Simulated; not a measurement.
## LaRh₃B₂: density-of-states calculation

The run: density-of-states calculation of LaRh₃B₂ (P6/mmm, 6 atoms in the cell). Method and program: DFT PBE, spin-orbit coupling, plane waves, PAW.

The structure derives from an entry of the Crystallography Open Database. Figures and captions count atoms from 1; the log counts them from 0 in places.

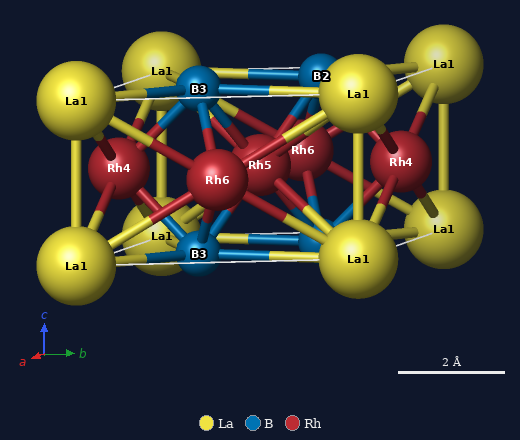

Fig. 1: The input geometry (ball-and-stick view of the cell of the calculation, seen slightly off an axis; atoms are numbered from 1 in the order of the input).

## The input
```yaml
crystal:
  lattice:
    - [5.5030893902, 0.0, 0.0]
    - [-2.7515446951, 4.7658152112, 0.0]
    - [0.0, 0.0, 3.1578217027]
  atoms:
    - { symbol: La, position: [0.0, 0.0, 0.0] }
    - { symbol: B, position: [0.3333333333, 0.6666666667, 0.0] }
    - { symbol: B, position: [0.6666666667, 0.3333333333, 0.0] }
    - { symbol: Rh, position: [0.5, 0.0, 0.5] }
    - { symbol: Rh, position: [0.5, 0.5, 0.5] }
    - { symbol: Rh, position: [0.0, 0.5, 0.5] }
basis:
  ecutwfc: 420
  ecutrho_ratio: 4
kpoints:
  mp_grid: { grid: [8, 8, 12] }
hamiltonian:
  xc: pbe
scf:
  occupations: { method: gaussian, width: 0.05 }
output:
  forces: true
  stress: true
  eigenvalues: true
  populations: true
  hubbard: { sites: [{ species: La, l: f }] }
  dos: { projected: true, de: 0.02 }
magnetization:
  noncollinear: true
  spin_orbit: true
```

Launch command:
```bash
dft run input.yaml --threads 2 --pin off --max-ram 5120MiB --backend cpu --events-out ev --progress --plain --runs-dir out
```

## The program's output
```
La: projections on atomic orbitals take those of the free atom [Kr 4d10] 4f0 5s2 5p6 5d1 6s2, of charge +0.00 (hamiltonian.pseudopotentials.projection_atoms); the dataset's partial waves leave at most 8.5e-6 of an orbital's norm unspanned inside its sphere
Engine: dft, aarch64-unknown-linux-gnu
Pseudopotentials: kind: paw_fr
Pseudopotential: La, paw_fr, valence charge 11, recommended cutoff 420 eV (normal), La.paw#standard-fr
Pseudopotential: B, paw_fr, valence charge 3, recommended cutoff 420 eV (normal), B.paw#standard-fr
Pseudopotential: Rh, paw_fr, valence charge 17, recommended cutoff 420 eV (normal), Rh.paw#standard-fr
Functional definition: PBE
  parameter kappa = 0.804
  parameter beta = 0.06672455060314922
  exchange = pbe_x(kappa = kappa, mu = beta*pi^2/3)
  correlation = pbe_c(beta = beta)
non-collinear run that drives no moment, with spin-orbit: no starting moment large enough to seed its density (crystal.atoms[].spin), no starting occupations that ask for one, no magnetisation constraint and no magnetic field, so the semilocal B_xc is pinned to zero
Crystal: 6 atoms, lattice volume = 82.819 Å³
Basis set: ecut = 420 eV, 1601 PW (Γ), exchange–correlation on 80×80×48 points (8 copies of the dense FFT grid, shifted against one another)
Bands: 82, of which v1, the nominal top of the filled ones, is band 68 counted from 1 (67 counted from 0)
Symmetry: 24 space group operations + 24 with time reversal
Magnetic group: BNS 191.234 (UNI 1464), of the structure as read, at distance tolerance 4.4e-5 Å
k-points: 70 of 768
Projection manifold: j_resolved (fully-relativistic pseudo-atomic orbitals)
Non-local potential: La, projectors of the file, l = 0: 3, l = 1: 4, l = 2: 4, l = 3: 6
Non-local potential: B, projectors of the file, l = 0: 2, l = 1: 4, l = 2: 2
Non-local potential: Rh, projectors of the file, l = 0: 3, l = 1: 4, l = 2: 4, l = 3: 2
PAW form: soft (Blöchl's): semilocal exchange-correlation on the pseudo side does not see the compensation charge
PAW one-centre angular grid: La, 590 points (default); XC on 64 Gauss nodes
PAW one-centre angular grid: B, 110 points (default); XC on 64 Gauss nodes
PAW one-centre angular grid: Rh, 590 points (default); XC on 96 Gauss nodes
Initial density: superposition of atomic densities (chi_scale 0.1, normalization cell, long waves kept (reshape's long-wave potential 0.00 eV rms))
Initial wavefunctions: pseudopotential atomic-orbital guess
Functional: x = pbe(κ = 0.804, μ = 0.2195149727645171), c = pbe(β = 0.06672455060314922)
SCF iter   1: F=—  HF=-25804.519231 eV  |F-HF|=—  |Δ(HF+E_count)|=         —  Δρ=5.29e-1  dr2=4.82e2  dr2_m=0.00e0 (ungated)  ethr=3.10e-3  |M|=0.00e0 ∫|m|=0.00e0 μB  |m|>n=0.0e0 m-floor=0.0e0 τ_xc=0.0e0  β_m=0.30  ⟨swp⟩=4.4  Hψ=11766  notcnv=0
preconditioner: auto → Kerker (q_TF=auto, 2.640 Å⁻¹)  [metal: Δε(μ)=0.005 eV  Ē_g=5.645 eV  σ=0.050 eV  W_gap=0.05  n_scr=32 (ndim 8)  ℏωp=26.4 eV  f_vac=0.000  D(μ)=14.32/eV (n_scr^D=232)]
spin=Noncollinear: Kerker preconditioning applied to the charge; magnetization (m_x, m_y, m_z) channels mix plain (no charge-response kernel on spin).
SCF iter   2: F=—  HF=-25789.436706 eV  |F-HF|=—  |Δ(HF+E_count)|=    1.51e1  Δρ=1.13e-1  dr2=1.08e1  dr2_m=0.00e0 (ungated)  ethr=3.10e-3  |M|=0.00e0 ∫|m|=0.00e0 μB  |m|>n=0.0e0 m-floor=0.0e0 τ_xc=0.0e0  β_m=0.28  ⟨swp⟩=5.9  Hψ=9805  notcnv=0  defer=350
SCF iter   3: F=—  HF=-25787.852936 eV  |F-HF|=—  |Δ(HF+E_count)|=    1.58e0  Δρ=8.52e-2  dr2=5.81e0  dr2_m=0.00e0 (ungated)  ethr=3.10e-3  |M|=0.00e0 ∫|m|=0.00e0 μB  |m|>n=0.0e0 m-floor=0.0e0 τ_xc=0.0e0  β_m=0.61  ⟨swp⟩=3.0  Hψ=5555  notcnv=0  defer=470
SCF iter   4: F=—  HF=-25785.337679 eV  |F-HF|=—  |Δ(HF+E_count)|=    2.52e0  Δρ=1.26e-2  dr2=2.36e-1  dr2_m=0.00e0 (ungated)  ethr=3.10e-3  |M|=0.00e0 ∫|m|=0.00e0 μB  |m|>n=0.0e0 m-floor=0.0e0 τ_xc=0.0e0  β_m=0.60  ⟨swp⟩=5.4  Hψ=6262  notcnv=0  defer=518
SCF iter   5: F=—  HF=-25785.324810 eV  |F-HF|=—  |Δ(HF+E_count)|=   1.29e-2  Δρ=6.64e-3  dr2=7.57e-2  dr2_m=0.00e0 (ungated)  ethr=3.47e-4  |M|=0.00e0 ∫|m|=0.00e0 μB  |m|>n=0.0e0 m-floor=0.0e0 τ_xc=0.0e0  β_m=0.80  ⟨swp⟩=2.7  Hψ=4766  notcnv=0  defer=524
SCF iter   6: F=—  HF=-25785.325250 eV  |F-HF|=—  |Δ(HF+E_count)|=   4.41e-4  Δρ=1.74e-3  dr2=3.66e-3  dr2_m=0.00e0 (ungated)  ethr=1.11e-4  |M|=0.00e0 ∫|m|=0.00e0 μB  |m|>n=0.0e0 m-floor=0.0e0 τ_xc=0.0e0  β_m=0.90  ⟨swp⟩=2.9  Hψ=3727  notcnv=0  defer=530
SCF iter   7: F=—  HF=-25785.324971 eV  |F-HF|=—  |Δ(HF+E_count)|=   2.79e-4  Δρ=9.45e-4  dr2=1.38e-3  dr2_m=0.00e0 (ungated)  ethr=5.38e-6  |M|=0.00e0 ∫|m|=0.00e0 μB  |m|>n=0.0e0 m-floor=0.0e0 τ_xc=0.0e0  β_m=0.95  ⟨swp⟩=2.0  Hψ=4082  notcnv=0  defer=526
SCF iter   8: F=—  HF=-25785.324761 eV  |F-HF|=—  |Δ(HF+E_count)|=   2.10e-4  Δρ=5.14e-4  dr2=4.32e-4  dr2_m=0.00e0 (ungated)  ethr=2.04e-6  |M|=0.00e0 ∫|m|=0.00e0 μB  |m|>n=0.0e0 m-floor=0.0e0 τ_xc=0.0e0  β_m=0.92  ⟨swp⟩=1.8  Hψ=3482  notcnv=0  defer=526
SCF iter   9: F=—  HF=-25785.324689 eV  |F-HF|=—  |Δ(HF+E_count)|=   7.17e-5  Δρ=2.85e-4  dr2=1.36e-4  dr2_m=0.00e0 (ungated)  ethr=6.35e-7  |M|=0.00e0 ∫|m|=0.00e0 μB  |m|>n=0.0e0 m-floor=0.0e0 τ_xc=0.0e0  β_m=0.96  ⟨swp⟩=1.7  Hψ=3148  notcnv=0  defer=526
SCF iter  10: F=—  HF=-25785.324658 eV  |F-HF|=—  |Δ(HF+E_count)|=   3.12e-5  Δρ=2.86e-5  dr2=8.54e-7  dr2_m=0.00e0 (ungated)  ethr=1.99e-7  |M|=0.00e0 ∫|m|=0.00e0 μB  |m|>n=0.0e0 m-floor=0.0e0 τ_xc=0.0e0  β_m=0.98  ⟨swp⟩=2.0  Hψ=4325  notcnv=0  defer=526
SCF iter  11: F=—  HF=-25785.324837 eV  |F-HF|=—  |Δ(HF+E_count)|=   1.78e-4  Δρ=8.19e-6  dr2=8.68e-8  dr2_m=0.00e0 (ungated)  ethr=1.47e-10  |M|=0.00e0 ∫|m|=0.00e0 μB  |m|>n=0.0e0 m-floor=0.0e0 τ_xc=0.0e0  β_m=0.99  ⟨swp⟩=13.6  Hψ=16516  notcnv=0
SCF iter  12: F=-25785.324837 eV  HF=-25785.324837 eV  |F-HF|=9.90e-10  |Δ(HF+E_count)|=   1.52e-8  Δρ=1.66e-6  dr2=2.59e-9  dr2_m=0.00e0 (ungated)  ethr=1.28e-10  |M|=0.00e0 ∫|m|=0.00e0 μB  |m|>n=0.0e0 m-floor=0.0e0 τ_xc=0.0e0  ⟨swp⟩=3.1  Hψ=8705  notcnv=0
SCF 1 converged in 12 iterations: F = -25785.324837 eV  dr2 = 2.59e-9
  greatest PAW one-centre occupation: 1.000 electrons in one spin orbital (limit 2), on the Rh atom at site 5 (counted from 0), in its partial waves of l = 0
```

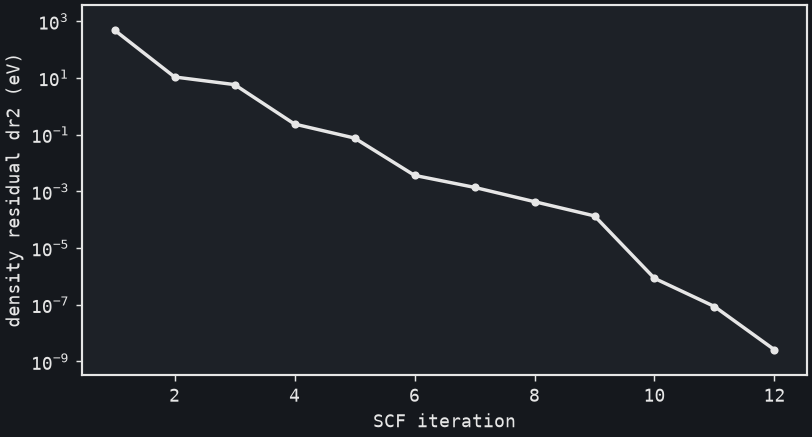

Fig. 2: Convergence of the self-consistent field: density residual dr2 against the SCF iteration. The residual falls at every step.

```
SCF converged after 12 iterations
Magnetization: |M| = 0.0000 μB,  M = (+0.0000, +0.0000, +0.0000) μB
Absolute magnetization: 0.0000 μB (∫|m|)
  site 0: m = (+0.0000, +0.0000, +0.0000) μB, |m| = 0.0000 μB  (R = 1.30 Å)
  site 1: m = (+0.0000, +0.0000, +0.0000) μB, |m| = 0.0000 μB  (R = 0.92 Å)
  site 2: m = (+0.0000, +0.0000, +0.0000) μB, |m| = 0.0000 μB  (R = 0.92 Å)
  site 3: m = (+0.0000, +0.0000, +0.0000) μB, |m| = 0.0000 μB  (R = 0.92 Å)
  site 4: m = (+0.0000, +0.0000, +0.0000) μB, |m| = 0.0000 μB  (R = 0.92 Å)
  site 5: m = (+0.0000, +0.0000, +0.0000) μB, |m| = 0.0000 μB  (R = 0.92 Å)
Free energy (F): -25785.324837 eV
Harris-Foulkes:  -25785.324837 eV  (|F-HF|=9.90e-10)
Internal energy: -25785.321078 eV  (E = F + TS)
E sigma→0 (E₀):  -25785.322957 eV
Entropy (-TS):   -0.003759 eV (-0.626 meV/atom)
Fermi energy:    17.948326 eV
--- Per-component energies (eV) ---
  E_band       = -380.915323
  E_kinetic    = 2009.999974
  E_local      = -6494.660304  (includes V_loc(G=0)·N_el)
  E_nonlocal   = 1179.453155
  E_hartree    = 2434.977395
  E_xc         = -871.522341
  E_vxc        = -1062.718295  (∫ρ·V_xc dr)
  E_paw        = -16344.138492  (= ΣΔE_a)
  E_vpaw       = -882.951121  (= ΣTr[D̂ρ^β])
  E_aug_tail   = 0.002641  (compensation charges beyond the density's cutoff)
  E_ewald      = -7699.433106
  E_smearing   = -0.003759  (= −TS)
  E_closure    = -0.000000  (closes the sum)
  Σ components = -25785.324837   (vs F -25785.324837, Δ=0.00e0)
--- Forces (eV/Å), atoms counted from 1 ---
  atom   1  La     0.00000000     0.00000000     0.00000000
  atom   2  B     -0.00000000     0.00000000     0.00000000
  atom   3  B      0.00000000    -0.00000000     0.00000000
  atom   4  Rh     0.00000000    -0.00000000     0.00000000
  atom   5  Rh     0.00000000     0.00000000     0.00000000
  atom   6  Rh    -0.00000000    -0.00000000     0.00000000
  max |Σ_I F_I| component: 6.48e-17 eV/Å
--- Stress (GPa, compression-positive) ---
        0.030068      -0.000000      -0.000000
        0.000000       0.030068      -0.000000
       -0.000000      -0.000000      -0.004306
  P = ⅓ Tr σ = 0.0186 GPa (0.186 kbar)
--- Band table (eV; the first three rows and the last of 70) ---
  k-point 0: bands = ["-60.6963", "-60.6963", "-60.6525", "-60.6525", "-60.6525", "-60.6525", "-31.3338", "-31.3338", "-31.3111", "-31.3111", "-31.2069", "-31.2069", "-27.6282", "-27.6282", "-27.4738", "-27.4738", "-27.3946", "-27.3946", "-27.3145", "-27.3145", "-27.2012", "-27.2012", "-27.1879", "-27.1879", "-14.3529", "-14.3529", "0.4632", "0.4632", "2.5217", "2.5217", "3.5370", "3.5370", "7.7128", "7.7128", "11.8141", "11.8141", "11.8194", "11.8194", "11.8627", "11.8627", "12.4429", "12.4429", "12.8474", "12.8474", "13.6568", "13.6568", "13.9552", "13.9552", "13.9597", "13.9597", "15.1703", "15.1703", "15.2888", "15.2888", "16.1322", "16.1322", "16.2636", "16.2636", "16.6840", "16.6840", "16.8628", "16.8628", "16.9962", "16.9962", "17.9168", "17.9168", "17.9516", "17.9516", "18.4031", "18.4031", "18.6291", "18.6291", "19.1059", "19.1059", "19.9243", "19.9243", "19.9655", "19.9655", "20.0407", "20.0407", "20.0459", "20.0459"]
  k-point 1: bands = ["-60.6960", "-60.6960", "-60.6522", "-60.6522", "-60.6522", "-60.6522", "-31.3348", "-31.3348", "-31.3121", "-31.3121", "-31.2082", "-31.2082", "-27.6296", "-27.6296", "-27.4738", "-27.4738", "-27.3979", "-27.3979", "-27.3176", "-27.3176", "-27.2010", "-27.2010", "-27.1897", "-27.1897", "-14.3266", "-14.3266", "0.4459", "0.4459", "2.5456", "2.5456", "3.3402", "3.3402", "7.8221", "7.8221", "11.3238", "11.3238", "11.9349", "11.9349", "11.9442", "11.9442", "12.8227", "12.8227", "13.0328", "13.0328", "13.8147", "13.8147", "14.0064", "14.0064", "14.0080", "14.0080", "14.9572", "14.9572", "15.0549", "15.0549", "16.1448", "16.1448", "16.2819", "16.2819", "16.5431", "16.5431", "16.7247", "16.7247", "16.9277", "16.9277", "18.2071", "18.2071", "18.2556", "18.2556", "18.4145", "18.4145", "18.8433", "18.8433", "18.9827", "18.9827", "19.8609", "19.8609", "19.9620", "19.9620", "19.9705", "19.9705", "20.0358", "20.0358"]
  k-point 2: bands = ["-60.6952", "-60.6952", "-60.6514", "-60.6514", "-60.6514", "-60.6514", "-31.3375", "-31.3375", "-31.3148", "-31.3148", "-31.2118", "-31.2118", "-27.6334", "-27.6334", "-27.4741", "-27.4741", "-27.4069", "-27.4069", "-27.3259", "-27.3259", "-27.2005", "-27.2005", "-27.1942", "-27.1942", "-14.2536", "-14.2536", "0.3749", "0.3749", "2.6118", "2.6118", "2.8764", "2.8764", "8.1404", "8.1404", "10.6645", "10.6645", "12.2787", "12.2787", "12.2881", "12.2881", "12.7289", "12.7289", "13.8455", "13.8455", "14.1400", "14.1400", "14.1647", "14.1647", "14.1694", "14.1694", "14.5076", "14.5076", "14.5493", "14.5493", "16.1741", "16.1741", "16.3175", "16.3175", "16.3306", "16.3306", "16.5197", "16.5197", "16.7520", "16.7520", "18.3871", "18.3871", "18.4507", "18.4507", "18.5745", "18.5745", "18.6217", "18.6217", "19.5123", "19.5123", "19.6565", "19.6565", "19.7525", "19.7525", "20.1144", "20.1144", "20.1424", "20.1424"]
  k-point 69: bands = ["-60.6729", "-60.6729", "-60.6669", "-60.6669", "-60.6481", "-60.6481", "-31.3352", "-31.3352", "-31.2889", "-31.2889", "-31.2718", "-31.2718", "-27.5719", "-27.5719", "-27.5224", "-27.5224", "-27.4411", "-27.4411", "-27.3039", "-27.3039", "-27.2821", "-27.2821", "-27.2288", "-27.2288", "-13.9372", "-13.9372", "-0.3665", "-0.3665", "1.9725", "1.9725", "2.9244", "2.9244", "9.9813", "9.9813", "10.3211", "10.3211", "12.0488", "12.0488", "12.6822", "12.6822", "13.1431", "13.1431", "13.8074", "13.8074", "13.9054", "13.9054", "14.1594", "14.1594", "14.3647", "14.3647", "14.4803", "14.4803", "14.5261", "14.5261", "15.8846", "15.8846", "16.2960", "16.2960", "16.3366", "16.3366", "16.5360", "16.5360", "16.6672", "16.6672", "17.3711", "17.3711", "17.4044", "17.4044", "17.5001", "17.5001", "17.9602", "17.9602", "19.7132", "19.7132", "20.1080", "20.1080", "20.3938", "20.3938", "20.7107", "20.7107", "21.0110", "21.0110"]
--- Löwdin populations: 6 sites ---
  site symbol       q [e]
     0     La     10.8554
     1      B      3.5970
     2      B      3.5970
     3     Rh     16.5798
     4     Rh     16.5798
     5     Rh     16.5798
  spilling = 0.003104 (of n_electrons = 68.000000)
--- Occupation matrices: 1 shell (Löwdin-built; ε = 2.00e-2, provisional) ---
  La0 f_4F: site group D6h (6/mmm)
  La0 f_4F spinor Tr n = 0.2981  λ = 0.014 0.014 0.017 0.017 0.018 0.018 0.019 0.019 0.025 0.025 0.028 0.028 0.028 0.028  [14× z3 0.14 E5/2u(0.43)]
  Tr n, λ and their labels are of the run-group-symmetrised matrices; stabiliser: 48 of 48 elements of G0×{1,Θ} (closed), max defect 7.9e-17 at τ = 4.2e-3
```

## File populations.tsv
```
# site	symbol	l	j	q
# orbitals = lowdin
# n_electrons = 68.000000
# spilling = 0.003104
# projection_atom_La: [Kr 4d10] 4f0 5s2 5p6 5d1 6s2
0	La	0_5S	0.5	1.881110
0	La	0_6S	0.5	0.513197
0	La	1_5P	0.5	1.970396
0	La	1_5P	1.5	3.916870
0	La	2_5D	1.5	0.922660
0	La	2_5D	2.5	1.353059
0	La	3_4F	2.5	0.135375
0	La	3_4F	3.5	0.162727
1	B	0_2S	0.5	1.093260
1	B	1_2P	0.5	0.836010
1	B	1_2P	1.5	1.667765
2	B	0_2S	0.5	1.093260
2	B	1_2P	0.5	0.836010
2	B	1_2P	1.5	1.667765
3	Rh	0_4S	0.5	1.976793
3	Rh	0_5S	0.5	0.480183
3	Rh	1_4P	0.5	1.993889
3	Rh	1_4P	1.5	3.985638
3	Rh	2_4D	1.5	3.320354
3	Rh	2_4D	2.5	4.822954
4	Rh	0_4S	0.5	1.976793
4	Rh	0_5S	0.5	0.480183
4	Rh	1_4P	0.5	1.993889
4	Rh	1_4P	1.5	3.985638
4	Rh	2_4D	1.5	3.320354
4	Rh	2_4D	2.5	4.822954
5	Rh	0_4S	0.5	1.976793
5	Rh	0_5S	0.5	0.480183
5	Rh	1_4P	0.5	1.993889
5	Rh	1_4P	1.5	3.985638
5	Rh	2_4D	1.5	3.320354
5	Rh	2_4D	2.5	4.822954
```

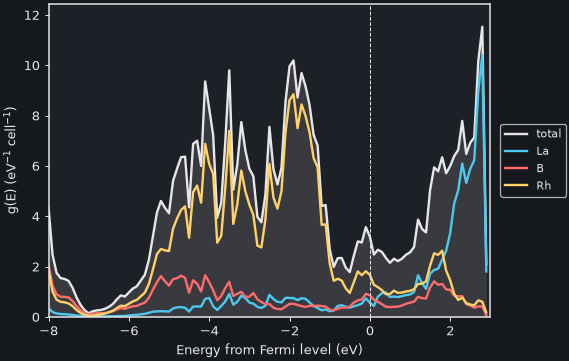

Fig. 3: Density of states (projected on Löwdin-orthogonalised atomic shells), with energies from the Fermi level. There are states at the Fermi level: a metal at this level of theory.

## Results in brief

| quantity | value |
| --- | --- |
| outcome | converged |
| space group (tolerance 0.01 Å) | P6/mmm (191) |
| electrons treated | 68 |
| free energy | −25785.3248 eV |
| Fermi energy | 17.948 eV |
| gap on the k-point mesh | none (metallic) |
| net moment of the cell | 0.00 μB |
| integrated absolute moment | 0.00 μB |
| pressure | 0.02 GPa |
| largest force (length of the vector) | under 0.001 eV/Å |
| hardware | 2 threads of Arm Neoverse V1, 24 GiB of memory available, shared host |
| wall time | 99 s (CPU time 3.3 min) |
| peak memory | 1.1 GiB |
